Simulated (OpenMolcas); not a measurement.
# Tm³⁺ among point charges: CASSCF levels and susceptibility

How does a field of 3 point charges split the states of Tm³⁺, and what χT follows?

Program: OpenMolcas 26.06. Level of theory: state-averaged CASSCF, spin-orbit coupling by RASSI with atomic mean-field integrals. These are calculated values, not measurements, unless marked.

## 1. The atom as given

```
Species                           : Tm³⁺ (thulium, Z = 69, 66 electrons)
Basis                             : ANO-RCC-VDZP [7s6p4d2f1g], 68 functions
Scalar Hamiltonian                : DKH2, point nucleus
Inactive shells                   : 1s 2s 2p 3s 3p 3d 4s 4p 4d 5s 5p
Active space                      : 12 electrons in 7 orbitals (4f)
Some configurations of this space : 4f¹²
Orbitals                          : optimised for the highest spin of each parity, averaged over all roots
```

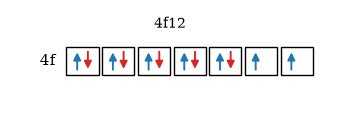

The shells outside the core, filled by Hund's rule for the drawing.

The ion sits among 3 point charges of -1 e arranged as a planar triangle (D3h), 2.73 Å from the ion.

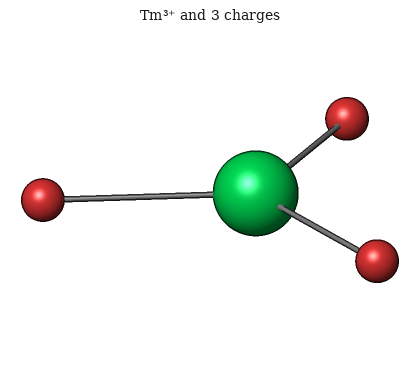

The ion and the point charges (red).

Each step is its own input file, run in one work folder so that later steps find the files of earlier ones. Labels, J, g values, rates, χT and fits are worked out afterwards by a script from the matrices that RASSI stores.

## 2. One- and two-electron integrals

Contents of a.inp:

```
&GATEWAY
Coord
1

Tm 0.0 0.0 0.0
Basis=ANO-RCC-VDZP
Group=NoSym
NoMove
AngMom=0.0 0.0 0.0
AMFI
XField
3 Angstrom 0
2.730000 0.000000 0.000000 -1.000000
-1.365000 2.364249 0.000000 -1.000000
-1.365000 -2.364249 0.000000 -1.000000
&SEWARD
```

Started as:

```sh
> OMP_NUM_THREADS=1 MOLCAS_MEM=2252 MOLCAS_PROJECT=a pymolcas a.inp > a.log
```

The program printed:

```text
Basis set label: TM.ANO-RCC...7S6P4D2F1G.

      Electronic valence basis set:
      ------------------
      Associated Effective Charge  69.000000 au
      Associated Actual Charge     69.000000 au
      Nuclear Model: Point charge

      Shell  nPrim  nBasis  Cartesian Spherical Contaminant
         s      25       7        X
         p      22       6        X
         d      15       4                 X
         f      11       2                 X
         g       4       1                 X
                  Relativistic Douglas-Kroll-Hess integrals:
                    - DKH order of Hamiltonian: 2
                    - DKH order of Properties : 0
                  Atomic mean-field integrals
```

## 3. CASSCF: triplets, 21 roots

Contents of a.inp:

```
&RASSCF
FileOrb=start.orb
Symmetry=1
Spin=3
nActEl=12 0 0
Inactive=27
Ras2=7
CIRoot=21 21 1
SDav=21
CIMx=300
Iter=120 100
PrWF=0.3
OrbListing=Nothing
MaxOrb=0
>>> COPY $Project.JobIph JOB001
```

Started as:

```sh
> OMP_NUM_THREADS=1 MOLCAS_MEM=2252 MOLCAS_PROJECT=a pymolcas a.inp > a.log
```

start.orb holds the contracted functions of the basis, ordered by shell, or the orbitals of the step before.

The program printed, cut to the lines that bear on the results:

```text
[...]
      Number of active orbitals                  7
[...]
      Spin quantum number                      1.0
[...]
      Active orbitals                            7
[...]
      Number of CSFs                            21
      Number of root(s) required                21
[...]
      Convergence after 20 iterations
[...]
      Natural orbitals and occupation numbers for root  1
      sym 1:   1.501648   1.501648   1.999999   1.999999   2.000000   1.498353   1.498353
      Natural orbitals and occupation numbers for root  2
      sym 1:   1.501648   1.498353   2.000000   1.999999   1.999999   1.501648   1.498353
      Natural orbitals and occupation numbers for root  3
      sym 1:   1.506171   2.000000   1.506171   1.999949   1.493879   1.999949   1.493879
::    RASSCF root number  1 Total energy: -13555.12022759
::    RASSCF root number  2 Total energy: -13555.12022759
::    RASSCF root number  3 Total energy: -13555.11905005
[...]
::    RASSCF root number 18 Total energy: -13555.08103432
::    RASSCF root number 19 Total energy: -13554.95164328
::    RASSCF root number 20 Total energy: -13554.94794270
::    RASSCF root number 21 Total energy: -13554.94794270
```

## 4. Reference wave functions, singlets, 28 roots

Contents of a.inp:

```
&RASSCF
FileOrb=start.orb
Symmetry=1
Spin=1
nActEl=12 0 0
Inactive=27
Ras2=7
CIRoot=28 28 1
SDav=28
CIMx=300
Iter=120 100
PrWF=0.3
OrbListing=Nothing
MaxOrb=0
CIOnly
>>> COPY $Project.JobIph JOB002
```

The program printed, cut to the lines that bear on the results:

```text
[...]
      Number of active orbitals                  7
[...]
      Spin quantum number                      0.0
[...]
      Active orbitals                            7
[...]
      Number of CSFs                            28
      Number of root(s) required                28
[...]
      Natural orbitals and occupation numbers for root  1
      sym 1:   1.771468   1.551216   1.690067   2.000000   1.759621   1.551334   1.676295
      Natural orbitals and occupation numbers for root  2
      sym 1:   1.750392   1.551399   1.776703   2.000000   1.669997   1.551150   1.700360
      Natural orbitals and occupation numbers for root  3
      sym 1:   2.000000   1.911203   1.911203   1.177594   1.911203   1.911203   1.177594
::    RASSCF root number  1 Total energy: -13555.07726050
::    RASSCF root number  2 Total energy: -13555.07726050
::    RASSCF root number  3 Total energy: -13555.07719641
[...]
::    RASSCF root number 25 Total energy: -13554.96111851
::    RASSCF root number 26 Total energy: -13554.96111851
::    RASSCF root number 27 Total energy: -13554.96094452
::    RASSCF root number 28 Total energy: -13554.74189339
```

CIOnly: the orbitals of an earlier block are kept, and only the CI is solved.

## 5. State interaction with spin-orbit coupling

Contents of a.inp:

```
&RASSI
NrOfJobIphs=2 21 27
1 2 3 4 5 6 7 8 9 10 11 12 13 14 15 16 17 18 19 20 21
1 2 3 4 5 6 7 8 9 10 11 12 13 14 15 16 17 18 19 20 21 22 23 24 25 26 27
IphNames
JOB001
JOB002
EJob
SpinOrbit
DIPRint=1.0
SOCoupling=1000.0
Subsets=2
Property=9
'ANGMOM' 1 'ANGMOM' 2 'ANGMOM' 3 'MLTPL  1' 1 'MLTPL  1' 2 'MLTPL  1' 3
'AMFI' 1 'AMFI' 2 'AMFI' 3
SOProperty=3
'ANGMOM' 1 'ANGMOM' 2 'ANGMOM' 3
```

The program printed, cut to the lines that bear on the results:

```text
SPIN-FREE ENERGIES:
  (Shifted by EMIN (a.u.) =     -13555.1202275904)
 SF State       Relative EMIN(au)   Rel lowest level(eV)    D:o, cm**(-1)      L_eff
     1             0.0000000000        0.0000000000              0.0000         5.0
     2             0.0000000000        0.0000000000              0.0000         5.0
     3             0.0011775386        0.0320424569            258.4398         5.0
     4             0.0011775386        0.0320424569            258.4398         5.0
     5             0.0021759396        0.0592103337            477.5635         5.0
     6             0.0022138385        0.0602416140            485.8814         5.0
     7             0.0029510561        0.0803023262            647.6819         5.0
     8             0.0029510561        0.0803023262            647.6819         5.0
     9             0.0034122874        0.0928530715            748.9105         5.0
    10             0.0034122874        0.0928530715            748.9105         5.0
[...]
Eigenvalues of complex Hamiltonian:
   -----------------------------------
  (Shifted by EMIN (a.u.) =     -13555.1202275904)
 SO State       Relative EMIN(au)   Rel lowest level(eV)    D:o, cm**(-1)     J-value
     1            -0.0321642765        0.0000000000              0.0000         2.0
     2            -0.0321642633        0.0000003604              0.0029         2.0
     3            -0.0311631633        0.0272416771            219.7189         3.7
     4            -0.0311631633        0.0272416771            219.7189         3.7
     5            -0.0302707942        0.0515242797            415.5713         4.6
     6            -0.0302707942        0.0515242797            415.5713         4.6
     7            -0.0295568685        0.0709511861            572.2599         5.3
     8            -0.0295300160        0.0716818791            578.1533         5.3
     9            -0.0290106657        0.0858141226            692.1376         5.7
    10            -0.0290106657        0.0858141220            692.1376         5.7
    11            -0.0286870258        0.0946208129            763.1683         5.9
[...]
```

These steps: 11 s of run time, 1 thread of Arm Neoverse V2, shared host.

States without spin-orbit coupling:

| state | degeneracy | E (cm-1) | free-ion L (%) |
| --- | --- | --- | --- |
| 3E | 2 | 0 | H (100) |
| 3E | 2 | 258 | H (100) |
| 3A2 | 1 | 478 | H (100) |
| 3A1 | 1 | 486 | H (100) |
| 3E | 2 | 648 | H (100) |
| 3E | 2 | 749 | H (100) |
| 3A2 | 1 | 783 | H (100) |
| 3A2 | 1 | 8268 | F (100) |
| 3E | 2 | 8306 | F (100) |
| 3E | 2 | 8412 | F (100) |
| 3A2 | 1 | 8598 | F (100) |
| 3A1 | 1 | 8602 | F (100) |
| 1E | 2 | 9430 | G (100) |
| 1A2 | 1 | 9444 | G (100) |
| 1A1 | 1 | 9454 | G (100) |
| 1E | 2 | 9490 | G (100) |
| 1E | 2 | 9533 | G (100) |
| 1A1 | 1 | 9552 | G (100) |
| 1A1 | 1 | 28115 | D (100) |
| 1E | 2 | 28311 | D (100) |
| 1E | 2 | 28774 | D (100) |
| singlet | 2 | 33465 | I (100) |
| 1E | 2 | 33950 | I (100) |
| 1E | 2 | 34327 | I (100) |

With spin-orbit coupling:

```tsv
E (cm-1)	Degeneracy	Label	2S+1	J	abs mJ (%)	g
0.0	2		3	6.00	6 (100)	0.00 0.00 13.99
219.7	2	E	3	6.00	5 (100)	0.00 0.00 11.64
415.6	2	E	3	6.00	4 (100)	0.00 0.00 9.30
572.3	1	A1	3	6.00	3 (100)	
578.2	1	A2	3	6.00	3 (100)	
692.1	2	E	3	6.00	2 (100)	0.00 0.00 4.64
763.2	2	E	3	6.00	1 (100)	0.00 0.00 2.32
787.0	1	A1	3	6.00	0 (100)	
7190	2	E	3	4.00	2 (100)	0.00 0.00 4.38
7192	2	E	3	4.00	1 (100)	0.00 0.00 2.21
7194	1	A1	3	4.00	0 (100)	
7201	1	A2	3	4.01	3 (100)	
7207	1	A1	3	4.01	3 (100)	
7243	2	E	3	4.01	4 (100)	0.00 0.00 8.72
8456	2	E	3	5.00	5 (100)	0.00 0.00 10.35
8708	2	E	3	4.99	4 (100)	0.00 0.00 8.34
8905	1	A2	3	4.99	3 (100)	
8907	1	A1	3	5.00	3 (100)	
9049	2	E	3	5.00	2 (100)	0.00 0.00 4.18
9136	2	E	3	5.00	1 (100)	0.00 0.00 2.09
9165	1	A2	3	5.00	0 (100)	
13657	2	E	3	4.00	4 (100)	0.00 0.00 7.78
13793	1	A1	3	4.00	3 (100)	
13801	1	A2	3	4.00	3 (100)
```

The table of states holds 24 of 31 computed; the rest, higher up, is left out. Labels of spin-orbit levels are those of the rotation subgroup (D3 for D3h). Principal g values are given for doublets only; a zero marks a field direction without first-order Zeeman splitting.

Powder χT (cm³ K/mol): 6.13 at 2 K, 6.15 at 5 K, 6.18 at 10 K, 6.25 at 20 K, 6.44 at 50 K, 6.69 at 100 K, 6.83 at 150 K, 6.92 at 200 K, 6.98 at 250 K, 7.02 at 300 K.

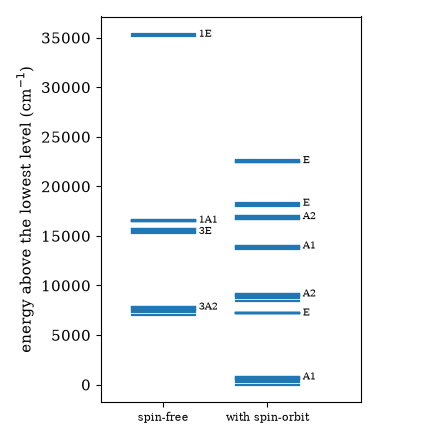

The states in the field without (left) and with (right) spin-orbit coupling.

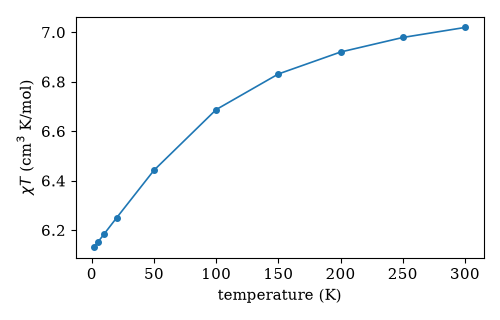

χT against temperature.

Stevens parameters of the J = 6 multiplet, 787 cm⁻¹ wide (cm⁻¹): B20 = -7.319e+00, B40 = 1.982e-03, B60 = 3.678e-06, B66 = -9.786e-05.

## 6. Outcome

| quantity | value |
| --- | --- |
| method | CASSCF |
| spin-free ground state | 3E, 2-fold in its orbital part |
| first state of the same spin within the active space | 3E at 258 cm⁻¹ |
| lowest level | 2-fold, g = 0.00, 0.00, 13.99 |
| next level | 219.7 cm⁻¹ |
| χT at 300 K | 7.02 cm³ K/mol |
| effective moment at 300 K | 7.49 μB |

The spin-free ground state (3E) comes to 100 % from free-ion H terms and keeps the highest spin of the shell. The singlets rest on orbitals optimised for another spin in at least one step, which raises them against the optimised states. Not all states of the active space went into the spin-orbit step. This is an electrostatic model: the charges have no orbitals.
